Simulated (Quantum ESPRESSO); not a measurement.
# Infrared lines of GaAs

GaAs in the cubic space group F4̄3m; a = 5.681 Å. Zone-centre modes computed with PBE+D3(BJ) in Quantum ESPRESSO, at the computed lattice constants. Each line is drawn with a width of 6 cm⁻¹, chosen for the plot; the lines are those of transverse modes, and the longitudinal ones of polar modes lie higher.

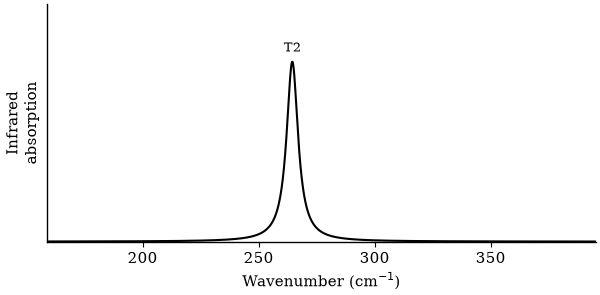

With two atoms in the primitive cell there are 3 optical modes. The two transverse ones lie at 264.5 cm⁻¹; the longitudinal one is lifted by its electric field.

Measured cost of this study's runs, whether or not they are used above (PBE+D3(BJ), GaAs, 2 atoms, k-mesh 8×8×8, cutoff 45 Ry), on shared hosts:

| program | run | hardware | wall time |
| --- | --- | --- | --- |
| Quantum ESPRESSO's pw.x | SCF | 4 MPI ranks of Arm Neoverse V1 | 9.4 s |
| Quantum ESPRESSO's ph.x | phonons by linear response | 4 MPI ranks of Arm Neoverse V1 | 2.9 min |
| Quantum ESPRESSO's dynmat.x | zone-centre modes, IR and Raman | 1 thread of Arm Neoverse V1 | 0.45 s |

Each time is that of one step. Some steps read the files of earlier runs, which need not all be listed here.

[This study's Quantum ESPRESSO runs used version 7.5.]
